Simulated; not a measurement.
# Relaxation around an O vacancy in TaAlO₄

An O vacancy in TaAlO₄, a crystal with space group C2/m: charge state +1, in a supercell of 47 atoms whose total spin moment was set to 1 μB. The atoms were relaxed with LDA.

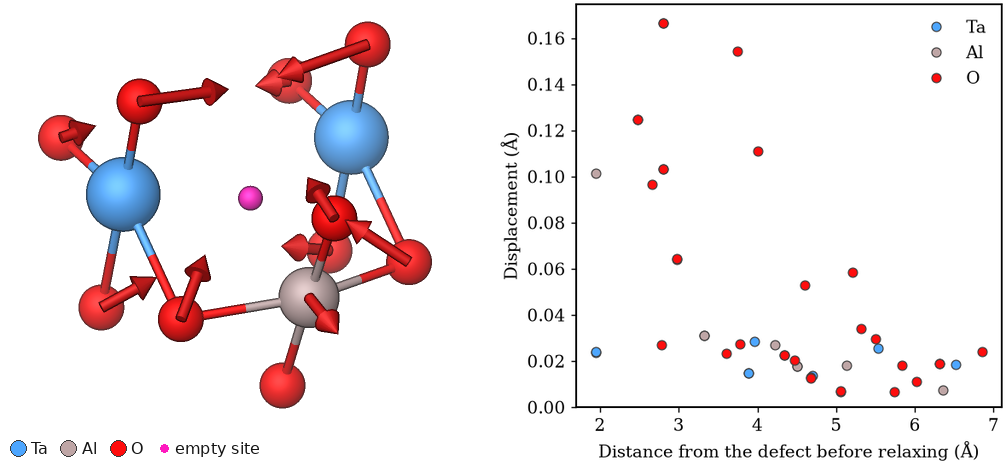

Left: the surroundings of the defect before relaxing, with arrows 9 times as long as the displacements. Right: how far each atom moves.

The nearest neighbours of the empty site are one Al and two Ta. Their distance from it grows from 1.95 to 1.97 Å on average. They don't all do so alike: afterwards they lie between 1.94 and 2.04 Å away. The largest displacement is 0.17 Å; beyond 3.7 Å, half the shortest distance between a defect and its periodic image, no atom moves by more than 0.16 Å.

Measured cost: 33 s on 4 threads of AMD EPYC 9R14 (Zen 4), shared host (relaxation of atoms, LDA, spin-polarised, Ta8Al8O31, 47 atoms, charge +1, k-mesh 1×1×1, cutoff 520 eV).
